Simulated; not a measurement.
# MnClF (model structure) sheet: optical absorption, part 2 of 2

Aim: how much light one layer of MnClF (model structure) absorbs, and at which energies. The cell was made here by substitution or stacking, whether or not such a phase is known.

DFT, PBE+U, plane-wave PAW, default files, scalar-relativistic, independent-particle optical response without local fields.

So far: The starting structure; Relaxation.

**3. Ground state and bands**

First the ground state: is it a metal or has it a gap?

This step: DFT, PBE+U, plane-wave PAW, default files, scalar-relativistic, ground state.

Input file input.yaml:

```yaml
crystal:
  lattice:
    - [3.5529778026, -3.2e-09, 0.0]
    - [1.776488904, 3.0769690346, 0.0]
    - [0.0, 0.0, 28.9357384381]
  atoms:
    - { symbol: Mn, position: [0.6666666667, 0.6666666667, 0.3335248097], spin: 4.0 }
    - { symbol: Cl, position: [0.3333333333, 0.3333333333, 0.2822929623] }
    - { symbol: F, position: [0.0, 0.0, 0.3645442832] }
  periodic: [true, true, false]
magnetization:
  spin_polarized: true
kpoints:
  mp_grid: { grid: [9, 9, 1] }
  band_path:
    path:
      - [0.0, 0.0, 0.0]
      - [0.0, -0.5, 0.0]
      - [0.33333333, -0.33333333, 0.0]
      - [0.0, 0.0, 0.0]
    npoints: 20
scf:
  occupations: { method: fermi_dirac, width: 0.05 }
  n_extra_bands: 9
hamiltonian:
  xc: pbe
  pseudopotentials: { kind: paw }
  hubbard: [{ species: Mn, l: d, u_eff: 3.9 }]
output:
  forces: true
  stress: true
  populations: true
  write_bands: true
```

Started as:

```
$ dft run input.yaml --threads 4 --pin off --max-ram 8192MiB --backend cpu --events-out ev --progress --plain --runs-dir out
```

Numbers of over 12 decimals in the logs are rounded to 6 here.

What it wrote:

```text
[...]
Crystal: 3 atoms, lattice volume = 316.337 Å³
Basis set: ecut = 420 eV, 6103 PW (Γ), exchange–correlation on 48×48×400 points (8 copies of the dense FFT grid, shifted against one another)
Bands: 24, of which v1, the nominal top of the filled ones, is band 15 counted from 1 (14 counted from 0)
Symmetry: 6 space group operations
[...]
k-points: 12 of 81 (time reversal used)
[...]
Starting moments: Σ|m| = 4 μB on 1 of 3 sites
[...]
SCF iter   1: F=—  HF=-5788.344911 eV  |F-HF|=—  |Δ(HF+E_count)|=         —  Δρ=2.85e-2 (↑2.85e-2 ↓2.24e-2)  dr2=2.84e0  dr2_m=1.21e0  M=5.000 μB ∫|m|=5.000 μB  β_m=1.00  ethr=3.10e-3  ⟨swp⟩=10.9  Hψ=4159  notcnv=0  defer=8
[...]
SCF iter  14: F=-5788.282677 eV  HF=-5788.282677 eV  |F-HF|=2.81e-10  |Δ(HF+E_count)|=   1.55e-8  Δρ=4.92e-7 (↑4.92e-7 ↓3.74e-7)  dr2=1.14e-10  dr2_m=5.03e-10  M=5.000 μB ∫|m|=5.001 μB  ethr=2.08e-10  ⟨swp⟩=4.2  Hψ=2197  notcnv=0
SCF 1 converged in 14 iterations: F = -5788.282677 eV  dr2 = 1.14e-10
[...]
NSCF: frozen V_eff on 61 k-points
SCF converged after 14 iterations
[...]
Magnetization: 5.0000 μB (17.0000 up, 12.0000 down)
Absolute magnetization: 5.0010 μB (∫|ρ↑−ρ↓|, with the PAW one-centre terms)
[...]
Per-site moments (μB) at R_I (Å): [(4.316437, 0.923624), (0.064980, 1.043999), (0.059929, 0.923624)]
Free energy (F): -5788.282677 eV
[...]
Internal energy: -5788.282677 eV  (E = F + TS)
E sigma→0 (E₀):  -5788.282677 eV
Fermi energy:    -5.206172 eV
[...]
--- Forces (eV/Å), atoms counted from 1 ---
  atom   1  Mn    -0.00000000     0.00000000     0.00038863
  atom   2  Cl    -0.00000000     0.00000000     0.00204133
  atom   3  F      0.00000000    -0.00000000    -0.00242510
  max |Σ_I F_I| component: 4.85e-6 eV/Å
--- 2D stress c σ (N/m, compression-positive) ---
        0.010083      -0.000000       0.000000
        0.000000       0.010083       0.000000
        0.000000       0.000000       0.000000
  P = ½ c Tr σ = 0.0101 N/m
--- Band table (eV; the first three rows and the last of 24) ---
  k-point 0 ↑: bands = [... 11 lower, -9.3332, -9.0761, -9.0512, -9.0512, -6.9164, -6.9164, -3.5684, -0.8409, ... 5 higher]
  k-point 1 ↑: bands = [... 11 lower, -9.5493, -9.0736, -9.0569, -8.9536, -7.2198, -6.9736, -3.2522, -0.5533, ... 5 higher]
  k-point 2 ↑: bands = [... 11 lower, -9.8239, -9.2158, -9.1423, -8.7958, -7.7615, -7.0858, -2.4735, 0.0631, ... 5 higher]
  k-point 11 ↓: bands = [... 11 lower, -8.7443, -2.1446, -2.0509, -1.8758, -1.7468, -1.3471, 1.2580, 2.4023, ... 5 higher]
  the weakly bound empty levels are not read free of the cell's end (hubbard_term)
Occupation matrices written to <dir>
--- Löwdin populations: 3 sites ---
  site symbol       q [e]    m [muB]
     0     Mn     13.6480     4.8053
     1     Cl      7.5317     0.1013
     2      F      7.6869     0.0690
  spilling = 0.004598 (of n_electrons = 29.000000)
```

Wall time 5.2 s (4 threads of AMD EPYC 9R45, shared host); peak memory 1 GiB; 20 s of CPU time.

This step gave:

- free energy: -5788.2827 eV
- Fermi energy: -5.206 eV
- gap by band count: 3.348 eV
- magnetization: 5.000 μB
- absolute magnetization: 5.001 μB
- site moments: 4.316, 0.06498, 0.05993 μB
- electrons: 29
- symmetry operations: 6
- gap on the k-mesh: 3.348 eV
- gap on the path: 3.348 eV

There is a gap, 3.35 eV on the path, so no carriers' term is needed.

Both spins together. Electronic bands along the path, in eV, zero at the Fermi level; v1 is the highest filled band, c1 the lowest empty one:

```
point     v4     v3     v2     v1    c1    c2    c3    c4
    Γ  -2.68  -2.68  -1.71  -1.71  1.64  2.41  2.98  2.98
    M  -3.53  -3.26  -2.42  -1.98  2.67  3.32  3.47  3.61
    K  -3.99  -3.54  -2.88  -2.10  3.06  3.15  3.33  3.46
    Γ  -2.68  -2.68  -1.71  -1.71  1.64  2.41  2.98  2.98
```

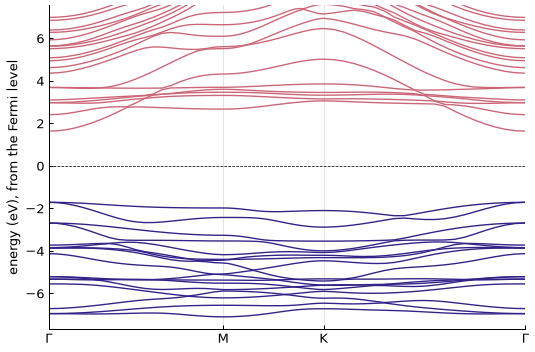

Electronic bands along the path; lines of filled and empty bands in two colours.

**4. Spectrum**

The spectrum is a sum over vertical transitions between filled and empty bands at the fixed density, so many empty bands are needed.

This step: DFT, PBE+U, plane-wave PAW, default files, scalar-relativistic, independent-particle optical response without local fields.

input.yaml, the sections that differ from step 3:

```yaml
kpoints:
  mp_grid: { grid: [9, 9, 1] }
scf:
  occupations: { method: gaussian, width: 0.02 }
output:
  optics:
    e_range: [0, 12]
    de: 0.05
    sigma: 0.1
    nscf_kmesh: { grid: [15, 15, 1] }
    bands: { spectra_wanted_up_to: 12 }
# crystal, magnetization, hamiltonian: as in step 3
```

What it wrote:

```text
[...]
Crystal: 3 atoms, lattice volume = 316.337 Å³
Basis set: ecut = 420 eV, 6103 PW (Γ)
Bands: 21, of which v1, the nominal top of the filled ones, is band 15 counted from 1 (14 counted from 0)
Symmetry: 6 space group operations
[...]
k-points: 12 of 81 (time reversal used)
[...]
Starting moments: Σ|m| = 4 μB on 1 of 3 sites
[...]
SCF iter   1: F=—  HF=-5788.344664 eV  |F-HF|=—  |Δ(HF+E_count)|=         —  Δρ=2.85e-2 (↑2.85e-2 ↓2.24e-2)  dr2=2.84e0  dr2_m=1.21e0  M=5.000 μB ∫|m|=5.000 μB  β_m=1.00  ethr=3.10e-3  ⟨swp⟩=12.5  Hψ=3785  notcnv=0
[...]
SCF iter  16: F=-5788.282727 eV  HF=-5788.282727 eV  |F-HF|=1.55e-11  |Δ(HF+E_count)|=  8.09e-11  Δρ=5.26e-8 (↑5.26e-8 ↓3.21e-8)  dr2=2.79e-12  dr2_m=4.72e-12  M=5.000 μB ∫|m|=5.001 μB  ethr=1.00e-12  ⟨swp⟩=10.5  Hψ=2317  notcnv=0
SCF 1 converged in 16 iterations: F = -5788.282727 eV  dr2 = 2.79e-12
[...]
output.optics: what the bands over the 46 summed would add to eps1, eps2 and the energy-loss function is held between a lower and an upper bound (9 Lanczos steps). eps1, eps2 and their loss function (loss_summed_bands) are given on every row as the summed bands alone make them. Along an axis, on a row where the two bounds hold the loss function to about 1 % of the greater of itself and 0.5 % of |1/eps|, its cell (loss_completed) is given, with the completed eps1 and eps2 that it is formed of (a cell that is left empty reads nan in the table and null in the record). The two bounds hold it so along every axis on all 241 rows up to 12.000 eV. [rest of the remark cut]
SCF converged after 16 iterations
Magnetization: 5.0000 μB (17.0000 up, 12.0000 down)
Absolute magnetization: 5.0010 μB (∫|ρ↑−ρ↓|, with the PAW one-centre terms)
[...]
Per-site moments (μB) at R_I (Å): [(4.316439, 0.923624), (0.064978, 1.043999), (0.059932, 0.923624)]
Free energy (F): -5788.282727 eV
[...]
Internal energy: -5788.282727 eV  (E = F + TS)
E sigma→0 (E₀):  -5788.282727 eV
Fermi energy:    -5.242091 eV
[...]
--- Band table (eV; the first three rows and the last of 24) ---
  k-point 0 ↑: bands = [... 11 lower, -9.3331, -9.0760, -9.0511, -9.0511, -6.9163, -6.9163, -3.5680, -0.8408, ... 2 higher]
  k-point 1 ↑: bands = [... 11 lower, -9.5492, -9.0735, -9.0568, -8.9535, -7.2197, -6.9735, -3.2517, -0.5546, ... 2 higher]
  k-point 2 ↑: bands = [... 11 lower, -9.8239, -9.2157, -9.1422, -8.7958, -7.7615, -7.0857, -2.4730, 0.0610, ... 2 higher]
  k-point 11 ↓: bands = [... 11 lower, -8.7442, -2.1445, -2.0508, -1.8757, -1.7467, -1.3470, 1.2582, 2.4026, ... 2 higher]
  the weakly bound empty levels are not read free of the cell's end (hubbard_term)
Occupation matrices written to <dir>
```

It took 23 s on 4 threads; peak memory 1.5 GiB; 87 s of CPU time.

Numbers from this step:

- static polarisability along x: 0.9221 Å
- onset (0.5 % absorbance, or the direct gap if higher): 5.145 eV
- strongest absorbance peak: 9.440 eV
- peak absorbance: 9.996 %
- least direct gap on the mesh: 3.348 eV
- bands summed: 46
- spectra valid up to: 16.11 eV
- program's estimate of the k-sum error in Im epsilon: 0.06 %
- electrons in the f-sum: 11.31

The absorbance of the free sheet, E ∥ x or y has structure finer than the step of the table below, so its rows give means over 0.5 eV, whole bins alone (the curve runs from 0 to 12 eV). Peaks (eV: height): 6.80: 7.64, 7.55: 8.13, 8.10: 6.84, 8.95: 8.81, 9.45: 9.98, 10.60: 9.03, 11.80: 9.47.

Absorbance of the free sheet, E ∥ x or y against photon energy; means over each step:

```csv
photon energy (eV),"absorbance of the free sheet, E ∥ x or y (%)"
3.0,1.3e-4
3.5,0.0270
4.0,0.0606
4.5,0.0900
5.0,0.273
5.5,1.55
6.0,3.63
6.5,4.60
7.0,6.30
7.5,6.39
8.0,6.15
8.5,6.67
9.0,8.17
9.5,8.38
10.0,7.54
10.5,8.44
11.0,7.67
11.5,7.62
```

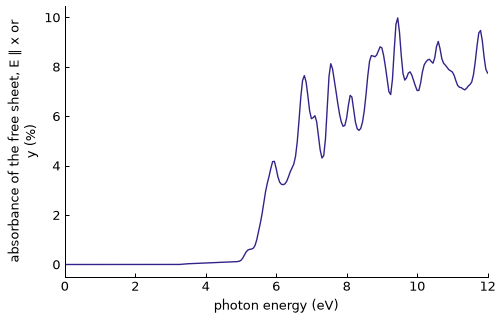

Absorbance of the free sheet, E ∥ x or y, plotted against photon energy.

The Im polarisability per area, E ∥ x or y has structure finer than the step of the table below, so its rows give means over 1 eV, whole bins alone (the curve runs from 0 to 12 eV). Peaks (eV: height): 6.8: 1.92, 7.5: 1.84, 8.1: 1.43, 8.9: 1.70, 9.4: 1.85, 10.6: 1.47, 11.8: 1.40.

Table of Im polarisability per area, E ∥ x or y by photon energy; means over each step:

```
photon energy (eV)  Im polarisability per area, E ∥ x or y (Å)
                 2                                           0
                 3                                     0.00184
                 4                                      0.0234
                 5                                       0.110
                 6                                       0.892
                 7                                        1.40
                 8                                        1.34
                 9                                        1.57
                10                                        1.34
                11                                        1.21
```

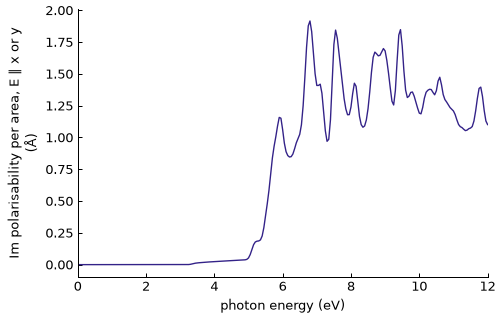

Im polarisability per area, E ∥ x or y against photon energy.

Table of Re polarisability per area, E ∥ x or y by photon energy:

```
photon energy (eV)  Re polarisability per area, E ∥ x or y (Å)
               0.0                                       0.922
               0.5                                       0.925
               1.0                                       0.934
               1.5                                       0.950
               2.0                                       0.974
               2.5                                        1.01
               3.0                                        1.05
               3.5                                        1.12
               4.0                                        1.20
               4.5                                        1.32
               5.0                                        1.58
               5.5                                        2.01
               6.0                                        1.43
               6.5                                        1.75
               7.0                                       0.918
               7.5                                        1.33
               8.0                                       0.853
               8.5                                        1.03
               9.0                                       0.399
               9.5                                      0.0461
              10.0                                       0.158
              10.5                                       0.155
              11.0                                      -0.125
              11.5                                     0.00898
              12.0                                      -0.263
```

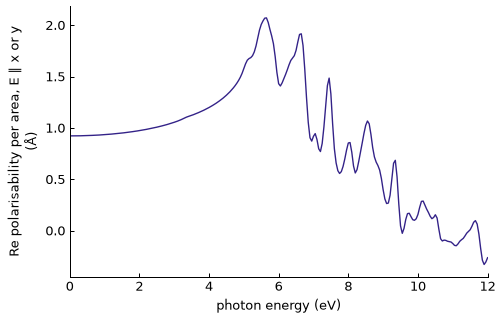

Re polarisability per area, E ∥ x or y, plotted against photon energy.

**5. Outcome**

* gap on the path: 3.35 eV
* static polarisability along x: 0.922 Å
* onset (0.5 % absorbance, or the direct gap if higher): 5.15 eV
* strongest absorbance peak: 9.44 eV
* peak absorbance: 10.00 %

What this shows: At this level (PBE+U, independent particles) the MnClF sheet has a static in-plane polarisability of 0.92 Å and absorbs 0.0 % of green light at normal incidence. The absorbance passes 0.5 % only at 5.15 eV, 1.80 eV above the least direct gap: the lowest transitions are weak or forbidden for this polarisation, or few states take part. In the base run the highest peak of the absorbance is 10.0 % of normally incident light, at 9.44 eV (E ∥ x, up to 12 eV). Excitons and phonon-assisted transitions are missing, and so are local fields. In the base run ε includes the program's bounded estimate of what the bands above those summed add. The magnetic state comes from one start and need not be the lowest. In the base run the cell is 28.9 Å high, and the in-plane polarisability is (ε − 1) times that height over 4π; a run in another cell uses its own height.

[Logs are printed without paths, hosts, clocks, repeated set-up lines and the standing remarks that a program may print on its own settings, such as how far it seeks lower states.]

[Hosts, paths, dates, database ids (printed as entryN), source tags and the programs' standing remarks are cut or masked in the printed files.]
